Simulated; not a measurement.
# SeF4 (P2_12_12_1): relaxation for a chemical potential

Aim: the relaxed structure and energy per atom of SeF4 (P2_12_12_1), a reference for formation energies.

Main program and level: unnamed code; plane-wave PAW DFT, PBEsol; relaxation of a reference phase for chemical potentials; PAW set soft_1.

### Step 1. Starting point

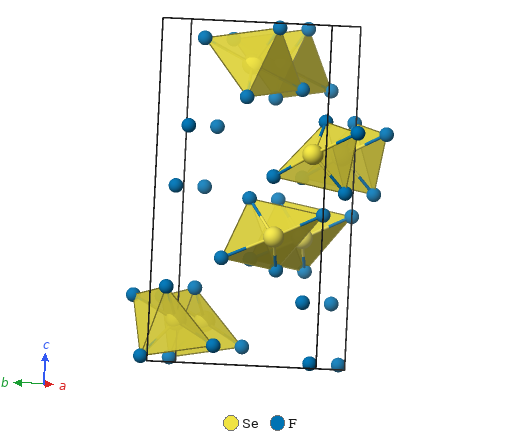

The cell as given, from a free direction (selenium yellow, fluorine blue). 2×1×1 cells are drawn. Bonds to atoms that aren't drawn are left out. Some periodic images of atoms are drawn too.

### Step 2. Reference phase

Cell and atoms are relaxed together, until forces and stress fall under their thresholds.

pbesol/input.yaml reads:

```yaml
crystal:
  lattice:
    - [4.9915236, 0.0, 0.0]
    - [0.0, 5.5593035, 0.0]
    - [0.0, 0.0, 11.0814594]
  atoms:
    - { symbol: Se, position: [0.34855618, 0.89718643, 0.12281869] }
    - { symbol: Se, position: [0.84855618, 0.60281357, 0.87718131] }
    - { symbol: Se, position: [0.65144382, 0.39718643, 0.37718131] }
    - { symbol: Se, position: [0.15144382, 0.10281357, 0.62281869] }
    - { symbol: F, position: [0.17091604, 0.64092282, 0.05311692] }
    - { symbol: F, position: [0.67091604, 0.85907718, 0.94688308] }
    - { symbol: F, position: [0.82908396, 0.14092282, 0.44688308] }
    - { symbol: F, position: [0.32908396, 0.35907718, 0.55311692] }
    - { symbol: F, position: [0.29382105, 0.92644979, 0.51394637] }
    - { symbol: F, position: [0.79382105, 0.57355021, 0.48605363] }
    - { symbol: F, position: [0.70617895, 0.42644979, 0.98605363] }
    - { symbol: F, position: [0.20617895, 0.07355021, 0.01394637] }
    - { symbol: F, position: [0.4185712, 0.08058089, 0.71891067] }
    - { symbol: F, position: [0.9185712, 0.41941911, 0.28108933] }
    - { symbol: F, position: [0.5814288, 0.58058089, 0.78108933] }
    - { symbol: F, position: [0.0814288, 0.91941911, 0.21891067] }
    - { symbol: F, position: [0.02527632, 0.8220967, 0.69046372] }
    - { symbol: F, position: [0.52527632, 0.6779033, 0.30953628] }
    - { symbol: F, position: [0.97472368, 0.3220967, 0.80953628] }
    - { symbol: F, position: [0.47472368, 0.1779033, 0.19046372] }
basis:
  ecutwfc: 420
  xc_grid: 2
hamiltonian:
  xc: pbesol
  pseudopotentials: { kind: paw, paw: { folder: soft_1 }, xc_functional: pbe }
kpoints:
  mp_grid: { grid: [6, 5, 3] }
scf:
  occupations: { method: fermi_dirac, width: 0.01 }
  max_iter: 150
output:
  forces: true
  stress: true
relax:
  f_tol: 0.01
  max_steps: 60
  cell: {}
checkpoint:
  write: "../pbesol.run"
  compress: false
  write_wavefunctions: false
  write_every: 100000
```

On the command line:

```sh
> dft run input.yaml --threads 4 --pin off --max-ram 15073MiB --backend cpu --events-out ev --progress --plain --runs-dir out
```

Numbers of over 12 decimals in the logs are rounded to 6 here.

What it wrote:

```text
[... repeated set-up lines and file paths are left out, and long positions are rounded to six places ...]
Engine: dft, x86_64-unknown-linux-gnu
Pseudopotentials: kind: paw
Pseudopotential: Se, paw, valence charge 16, recommended cutoff 420 eV (normal), soft_1/Se.paw
Pseudopotential: F, paw, valence charge 7, recommended cutoff 420 eV (normal), soft_1/F.paw
Functional definition: PBEsol
  exchange = pbesol_x
  correlation = pbesol_c
Crystal: 20 atoms, lattice volume = 307.504 Å³
Basis set: ecut = 420 eV, 6047 PW (Γ), exchange–correlation on 72×80×150 points (8 copies of the dense FFT grid, shifted against one another)
Bands: 108, of which v1, the nominal top of the filled ones, is band 88 counted from 1 (87 counted from 0)
Symmetry: 4 space group operations
Space group: P212121 (ITA 19), of the structure as read, at distance tolerance 6.7e-5 Å
k-points: 24 of 90 (time reversal used)
Non-local potential: Se, projectors of the file, l = 0: 2, l = 1: 2, l = 2: 3, l = 3: 1
Non-local potential: F, projectors of the file, l = 0: 2, l = 1: 2, l = 2: 1
PAW form: soft (Blöchl's): semilocal exchange-correlation on the pseudo side does not see the compensation charge
PAW frozen core: Se, regenerated for the run's functional, and the local potential with it (the file was generated under x = pbe(κ = 0.804, μ = 0.219515), c = pbe(β = 0.066725))
PAW frozen core: F, regenerated for the run's functional, and the local potential with it (the file was generated under x = pbe(κ = 0.804, μ = 0.219515), c = pbe(β = 0.066725))
PAW one-centre angular grid: Se, 590 points (default); XC on 64 Gauss nodes
PAW one-centre angular grid: F, 110 points (default); XC on 64 Gauss nodes
Initial density: superposition of atomic densities (chi_scale 0.1, normalization cell, long waves kept (reshape's long-wave potential 0.22 eV rms))
Initial wavefunctions: pseudopotential atomic-orbital guess
Functional: x = pbesol(κ = 0.804, μ = 0.123457), c = pbesol(β = 0.046)
SCF iter   1: F=—  HF=-34496.585963 eV  |F-HF|=—  |Δ(HF+E_count)|=         —  Δρ=7.41e-2  dr2=7.14e0  ethr=3.10e-3  ⟨swp⟩=5.0  Hψ=9886  notcnv=0  defer=127
preconditioner: auto → Resta (q_TF=auto, 2.486 Å⁻¹)  ε∞=3.3  [insulator: Δε(μ)=4.544 eV  Ē_g=16.233 eV  σ=0.010 eV  W_gap=1.00  n_scr=70 (ndim 8)  ℏωp=24.7 eV  f_vac=0.262  D(μ)=0.00/eV (n_scr^D=0)  ε∞_Penn≈3.3]
SCF iter   2: F=—  HF=-34494.752949 eV  |F-HF|=—  |Δ(HF+E_count)|=    1.83e0  Δρ=3.46e-2  dr2=1.52e0  ethr=3.10e-3  ⟨swp⟩=4.0  Hψ=5307  notcnv=0  defer=384
SCF iter   3: F=—  HF=-34494.407814 eV  |F-HF|=—  |Δ(HF+E_count)|=   3.45e-1  Δρ=1.48e-2  dr2=3.87e-1  ethr=8.65e-4  ⟨swp⟩=2.0  Hψ=3937  notcnv=0  defer=384
SCF iter   4: F=—  HF=-34494.329904 eV  |F-HF|=—  |Δ(HF+E_count)|=   7.79e-2  Δρ=2.85e-3  dr2=1.18e-2  ethr=2.20e-4  ⟨swp⟩=3.0  Hψ=3792  notcnv=0  defer=384
SCF iter   5: F=—  HF=-34494.339531 eV  |F-HF|=—  |Δ(HF+E_count)|=   9.63e-3  Δρ=1.59e-3  dr2=5.84e-3  ethr=6.71e-6  ⟨swp⟩=2.3  Hψ=4434  notcnv=0  defer=380
SCF iter   6: F=—  HF=-34494.338903 eV  |F-HF|=—  |Δ(HF+E_count)|=   6.27e-4  Δρ=3.12e-4  dr2=1.92e-4  ethr=3.32e-6  ⟨swp⟩=2.0  Hψ=3752  notcnv=0  defer=380
SCF iter   7: F=—  HF=-34494.339132 eV  |F-HF|=—  |Δ(HF+E_count)|=   2.28e-4  Δρ=8.87e-5  dr2=2.62e-5  ethr=1.09e-7  ⟨swp⟩=2.0  Hψ=3750  notcnv=0  defer=380
SCF iter   8: F=—  HF=-34494.338845 eV  |F-HF|=—  |Δ(HF+E_count)|=   2.87e-4  Δρ=7.44e-5  dr2=1.19e-5  ethr=1.49e-8  ⟨swp⟩=2.0  Hψ=3664  notcnv=0  defer=380
SCF iter   9: F=—  HF=-34494.338846 eV  |F-HF|=—  |Δ(HF+E_count)|=   1.00e-6  Δρ=2.75e-5  dr2=1.82e-6  ethr=6.76e-9  ⟨swp⟩=2.0  Hψ=3652  notcnv=0  defer=380
SCF iter  10: F=—  HF=-34494.338846 eV  |F-HF|=—  |Δ(HF+E_count)|=   6.71e-7  Δρ=6.22e-6  dr2=1.34e-7  ethr=1.03e-9  ⟨swp⟩=2.0  Hψ=3309  notcnv=0  defer=380
SCF iter  11: F=-34494.338846 eV  HF=-34494.338846 eV  |F-HF|=2.89e-9  |Δ(HF+E_count)|=   1.87e-7  Δρ=2.17e-6  dr2=1.16e-8  ethr=5.68e-11  ⟨swp⟩=4.0  Hψ=7612  notcnv=0
SCF 1 converged in 11 iterations: F = -34494.338846 eV  dr2 = 1.16e-8
  greatest PAW one-centre occupation: 1.000 electrons in one spin orbital (limit 2), on the Se atom at site 3 (counted from 0), in its partial waves of l = 2
relax step   1: F+E_penalty+E_count = -34494.33884647 eV  Δ(F+E_penalty+E_count) = +0.000e0 eV  max|allowed force component| = 1.039e-1 eV/Å  Δτ_max = 0.0000 Å  P = +1.240 GPa  Ω = 307.504 Å³  (11 SCF iters, dr2 threshold 1.00e-7 eV, accepted)
[...]
relax step   2: F+E_penalty+E_count = -34494.36447740 eV  Δ(F+E_penalty+E_count) = -2.563e-2 eV  max|allowed force component| = 6.525e-2 eV/Å  Δτ_max = 0.0837 Å  P = +0.178 GPa  Ω = 323.728 Å³  energy of the carried Pulay correction = -4.383e-2 eV  (7 SCF iters, dr2 threshold 2.00e-6 eV, accepted)
relax step   3: F+E_penalty+E_count = -34494.37192665 eV  Δ(F+E_penalty+E_count) = -7.449e-3 eV  max|allowed force component| = 6.791e-2 eV/Å  Δτ_max = 0.0547 Å  P = +0.039 GPa  Ω = 326.816 Å³  energy of the carried Pulay correction = -5.192e-2 eV  (7 SCF iters, dr2 threshold 2.66e-7 eV, accepted)
[...]
relax step  39: F+E_penalty+E_count = -34494.56188446 eV  Δ(F+E_penalty+E_count) = +5.010e-3 eV  max|allowed force component| = 9.340e-3 eV/Å  Δτ_max = 0.0477 Å  P = -0.020 GPa  Ω = 404.783 Å³  energy of the carried Pulay correction = -6.345e-3 eV  (9 SCF iters, dr2 threshold 8.65e-9 eV, accepted)
relax step  40: F+E_penalty+E_count = -34494.56886554 eV  Δ(F+E_penalty+E_count) = -6.981e-3 eV  max|allowed force component| = 9.682e-3 eV/Å  Δτ_max = 0.0000 Å  P = -0.012 GPa  Ω = 404.783 Å³  stress off target by 6.10e-2 GPa  SCF on the basis re-selected at this cell (its energy is not comparable with the rows above)  (7 SCF iters)
relax step  41: F+E_penalty+E_count = -34494.56598053 eV  Δ(F+E_penalty+E_count) = +2.885e-3 eV  max|allowed force component| = 7.899e-3 eV/Å  Δτ_max = 0.0183 Å  P = +0.016 GPa  Ω = 406.437 Å³  energy of the carried Pulay correction = -3.654e-3 eV  (9 SCF iters, dr2 threshold 9.31e-9 eV, accepted)
relax step  42: F+E_penalty+E_count = -34494.57000397 eV  Δ(F+E_penalty+E_count) = -4.023e-3 eV  max|allowed force component| = 7.865e-3 eV/Å  Δτ_max = 0.0000 Å  P = +0.021 GPa  Ω = 406.437 Å³  stress off target by 5.07e-2 GPa  SCF on the basis re-selected at this cell (its energy is not comparable with the rows above)  (7 SCF iters)
relax step  43: F+E_penalty+E_count = -34494.56740578 eV  Δ(F+E_penalty+E_count) = +2.598e-3 eV  max|allowed force component| = 6.125e-3 eV/Å  Δτ_max = 0.0152 Å  P = +0.014 GPa  Ω = 407.824 Å³  energy of the carried Pulay correction = -3.008e-3 eV  (9 SCF iters, dr2 threshold 6.43e-9 eV, accepted)
[...]
relax step  44: F+E_penalty+E_count = -34494.57075087 eV  Δ(F+E_penalty+E_count) = -3.345e-3 eV  max|allowed force component| = 5.883e-3 eV/Å  Δτ_max = 0.0000 Å  P = +0.017 GPa  Ω = 407.824 Å³  stress off target by 4.49e-2 GPa  SCF on the basis re-selected at this cell (its energy is not comparable with the rows above)  (6 SCF iters)
basis re-selected at this cell: Δ(F+E_penalty+E_count) = -3.345e-3 eV, ΔP = +0.003 GPa vs the last step (what re-selecting the basis moved, of the pressure what is left beyond the Pulay correction that the steps carried, after the strain that the cell walked [...]
SCF converged after 6 iterations
Free energy (F): -34494.570751 eV
Harris-Foulkes:  -34494.570751 eV  (|F-HF|=5.17e-10)
Internal energy: -34494.570751 eV  (E = F + TS)
E sigma→0 (E₀):  -34494.570751 eV
Fermi energy:    0.866687 eV
--- Per-component energies (eV) ---
  E_band       = -3358.372724
  E_kinetic    = 3571.012888
  E_local      = -29953.809374  (includes V_loc(G=0)·N_el)
  E_nonlocal   = -0.991417
  E_hartree    = 13424.317474
  E_xc         = -1537.924636
  E_vxc        = -1908.737869  (∫ρ·V_xc dr)
  E_paw        = -11510.370381  (= ΣΔE_a)
  E_vpaw       = -1914.490640  (= ΣTr[D̂ρ^β])
  E_aug_tail   = 0.009584  (compensation charges beyond the density's cutoff)
  E_ewald      = -8491.527779
  E_core_change = 4.712890  (= ΣΔE_core)
  E_smearing   = -0.000000  (= −TS)
  E_closure    = 0.000000  (closes the sum)
  Σ components = -34494.570751   (vs F -34494.570751, Δ=0.00e0)
--- Forces (eV/Å), atoms counted from 1 ---
  atom   1  Se     0.00464276     0.00160928    -0.00257158
  atom   2  Se     0.00464276    -0.00160928     0.00257158
  atom   3  Se    -0.00464276     0.00160928     0.00257158
  atom   4  Se    -0.00464276    -0.00160928    -0.00257158
  atom   5  F      0.00059592    -0.00275409    -0.00445656
  atom   6  F      0.00059592     0.00275409     0.00445656
  atom   7  F     -0.00059592    -0.00275409     0.00445656
  atom   8  F     -0.00059592     0.00275409    -0.00445656
  atom   9  F      0.00074633    -0.00071345    -0.00128259
  atom  10  F      0.00074633     0.00071345     0.00128259
  atom  11  F     -0.00074633    -0.00071345     0.00128259
  atom  12  F     -0.00074633     0.00071345    -0.00128259
  atom  13  F      0.00588318    -0.00159765     0.00559344
  atom  14  F      0.00588318     0.00159765    -0.00559344
  atom  15  F     -0.00588318    -0.00159765    -0.00559344
  atom  16  F     -0.00588318     0.00159765     0.00559344
  atom  17  F     -0.00133943     0.00012134     0.00114086
  atom  18  F     -0.00133943    -0.00012134    -0.00114086
  atom  19  F      0.00133943     0.00012134    -0.00114086
  atom  20  F      0.00133943    -0.00012134     0.00114086
  max |Σ_I F_I| component: 8.67e-19 eV/Å
--- Stress (GPa, compression-positive) ---
        0.044936      -0.000000      -0.000000
       -0.000000       0.007160       0.000000
       -0.000000       0.000000      -0.001260
  P = ⅓ Tr σ = 0.0169 GPa (0.169 kbar)
--- Relaxed structure (35 steps of the walk, 34 accepted, 9 SCFs on fresh bases) ---
  F+E_penalty+E_count = -34494.57075087 eV   max|allowed force component| = 5.883e-3 eV/Å   (the final SCF, on the basis selected at the relaxed cell)
  cell:  # Å, volume = 407.8236 Å³
    - [5.929845, 0.0, 0.0]
    - [0.0, 6.298579, 0.0]
    - [0.0, 0.0, 10.919090]
  atoms:
    - { symbol: Se, position: [0.392391, 0.819699, 0.130042] }
    - { symbol: Se, position: [0.892391, 0.680301, 0.869958] }
    - { symbol: Se, position: [0.607609, 0.319699, 0.369958] }
    - { symbol: Se, position: [0.107609, 0.180301, 0.630042] }
    - { symbol: F, position: [0.216496, 0.673060, 0.017019] }
    - { symbol: F, position: [0.716496, 0.826940, 0.982981] }
    - { symbol: F, position: [0.783504, 0.173060, 0.482981] }
    - { symbol: F, position: [0.283504, 0.326940, 0.517019] }
    - { symbol: F, position: [0.171688, 0.952939, 0.551037] }
    - { symbol: F, position: [0.671688, 0.547061, 0.448963] }
    - { symbol: F, position: [0.828312, 0.452939, 0.948963] }
    - { symbol: F, position: [0.328312, 0.047061, 0.051037] }
    - { symbol: F, position: [0.341181, 0.167103, 0.722283] }
    - { symbol: F, position: [0.841181, 0.332897, 0.277717] }
    - { symbol: F, position: [0.658819, 0.667103, 0.777717] }
    - { symbol: F, position: [0.158819, 0.832897, 0.222283] }
    - { symbol: F, position: [-0.040593, 1.010698, 0.743005] }
    - { symbol: F, position: [0.459407, 0.489302, 0.256995] }
    - { symbol: F, position: [1.040593, 0.510698, 0.756995] }
    - { symbol: F, position: [0.540593, -0.010698, 0.243005] }
```

Run time: 7.6 min. Hardware: 4 threads of Intel Xeon 6975P-C (Granite Rapids), shared host; peak memory 1.6 GiB; 30 min of CPU time.

Relaxation path (22 of 44):

| step | energy less that of the first step (eV) | largest force component (eV/Å) | pressure (GPa) | volume (Å³) |
| --- | --- | --- | --- | --- |
| 1 | 0.0000 | 0.1039 | 1.24 | 307.50 |
| 3 | -0.0331 | 0.0679 | 0.04 | 326.82 |
| 5 | -0.0441 | 0.0530 | -0.07 | 326.19 |
| 7 | -0.0455 | 0.0075 | 0.00 | 326.17 |
| 9 | -0.1209 | 0.0624 | 0.02 | 335.78 |
| 11 | -0.0957 | 0.0088 | -0.02 | 345.76 |
| 13 | -0.1750 | 0.0067 | 0.16 | 347.04 |
| 15 | -0.1347 | 0.0266 | -0.01 | 364.89 |
| 17 | -0.1320 | 0.0060 | -0.01 | 365.75 |
| 19 | -0.1250 | 0.0049 | 0.00 | 367.56 |
| 21 | -0.1805 | 0.0272 | -0.04 | 376.99 |
| 24 | -0.1653 | 0.0140 | -0.03 | 382.35 |
| 26 | -0.1547 | 0.0141 | -0.03 | 385.51 |
| 28 | -0.2136 | 0.0089 | 0.04 | 386.47 |
| 30 | -0.1807 | 0.1537 | 0.42 | 398.45 |
| 32 | -0.1941 | 0.0065 | -0.01 | 396.71 |
| 34 | -0.2190 | 0.0132 | 0.00 | 399.52 |
| 36 | -0.2139 | 0.0166 | -0.01 | 401.96 |
| 38 | -0.2280 | 0.0044 | 0.01 | 401.94 |
| 40 | -0.2300 | 0.0097 | -0.01 | 404.78 |
| 42 | -0.2312 | 0.0079 | 0.02 | 406.44 |
| 44* | -0.2319 | 0.0059 | 0.02 | 407.82 |

Relaxation steps marked * repeat the geometry before them on a plane-wave basis chosen anew for their cell, so energy and pressure can jump there. Other such steps can lie between the rows shown. The log counts 9 steps on a newly chosen plane-wave basis, not all of them marked here; energy and pressure can jump at such steps. Relaxation step 30 was tried and not accepted.

Forces are held to the 4 operations that the run works with; a distortion that breaks them can't arise in this run.

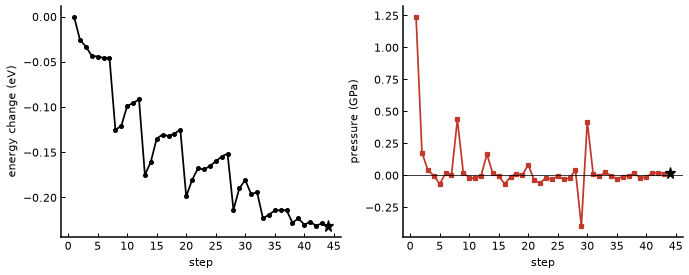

Energy and pressure along the relaxation. Stars mark steps on a basis chosen anew.

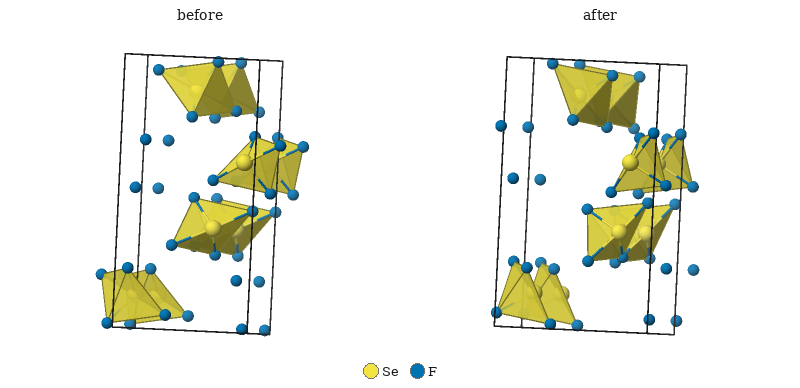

The structure before and after the relaxation, drawn at the same scale. Bonds to atoms that aren't drawn are left out.

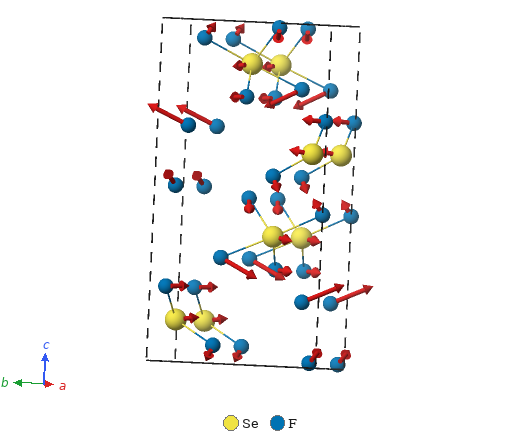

Displacements in the relaxation, scaled, measured against the changing cell; the longest in the cell stands for 1.38 Å. Bonds to atoms that aren't drawn are left out. 2×1×1 cells are drawn.

| cell as run | before | after | change |
| --- | --- | --- | --- |
| a (Å) | 4.992 | 5.930 | +18.8 % |
| b (Å) | 5.559 | 6.299 | +13.3 % |
| c (Å) | 11.081 | 10.919 | -1.5 % |
| volume (Å³/atom) | 15.38 | 20.39 | +32.6 % |

The atoms that moved most (Å, as changes of fractional coordinates times the final cell):

| atom | dx | dy | dz | length |
| --- | --- | --- | --- | --- |
| F20 | 0.391 | -1.188 | 0.574 | 1.376 |
| F17 | -0.391 | 1.188 | 0.574 | 1.376 |
| F18 | -0.391 | -1.188 | -0.574 | 1.376 |
| F19 | 0.391 | 1.188 | -0.574 | 1.376 |
| F12 | 0.724 | -0.167 | 0.405 | 0.846 |
| F11 | 0.724 | 0.167 | -0.405 | 0.846 |
| F9 | -0.724 | 0.167 | 0.405 | 0.846 |
| F10 | -0.724 | -0.167 | -0.405 | 0.846 |

The relaxed structure:

```xyz
20
Lattice="5.9298 0.0000 0.0000 0.0000 6.2986 0.0000 0.0000 0.0000 10.9191" Properties=species:S:1:pos:R:3 pbc="T T T"
Se    2.3268    5.1629    1.4199
Se    5.2917    4.2849    9.4992
Se    3.6030    2.0136    4.0396
Se    0.6381    1.1356    6.8795
F     1.2838    4.2393    0.1858
F     4.2487    5.2085   10.7333
F     4.6461    1.0900    5.2737
F     1.6811    2.0593    5.6454
F     1.0181    6.0022    6.0168
F     3.9830    3.4457    4.9023
F     4.9118    2.8529   10.3618
F     1.9468    0.2964    0.5573
F     2.0232    1.0525    7.8867
F     4.9881    2.0968    3.0324
F     3.9067    4.2018    8.4920
F     0.9418    5.2461    2.4271
F    -0.2407    6.3660    8.1129
F     2.7242    3.0819    2.8061
F     6.1706    3.2167    8.2657
F     3.2056   -0.0674    2.6534
```

Numbers from this step:

| Quantity | Value |
| --- | --- |
| energy per atom on the program's zero | -1724.7285 eV |

The relaxation ends with a largest force component of 0.0059 eV/Å and a pressure of 0.02 GPa.

### Step 3. Summary of results

- formation energy from Se (trigonal (grey) selenium) and F (F2 molecule): -1.765 eV/atom
- volume per atom, start and end: 15.38 and 20.39 Å³
- cell vectors at the end, lengths: 5.930, 6.299, 10.919 Å

What this shows: The cell grew by 32.6 % in volume. First to last step the energy falls by 0.232 eV, across changes of basis; the largest move, 1.38 Å, is that of F20 and 3 other atoms alike. The energy per atom is on the program's own zero and has a meaning only in differences between runs alike. The volume grew by more than 8 %, as that of layered and molecular crystals does without a dispersion term.

[Logs are printed without paths, hosts, clocks, repeated set-up lines and the standing remarks that a program may print on its own settings, such as how far it seeks lower states.]

[Elemental Th, Pa, Ac and Ra were run at their measured lattice, without relaxation.]

[Hosts, paths, dates, database ids (printed as entryN), source tags and the programs' standing remarks are cut or masked in the printed files.]
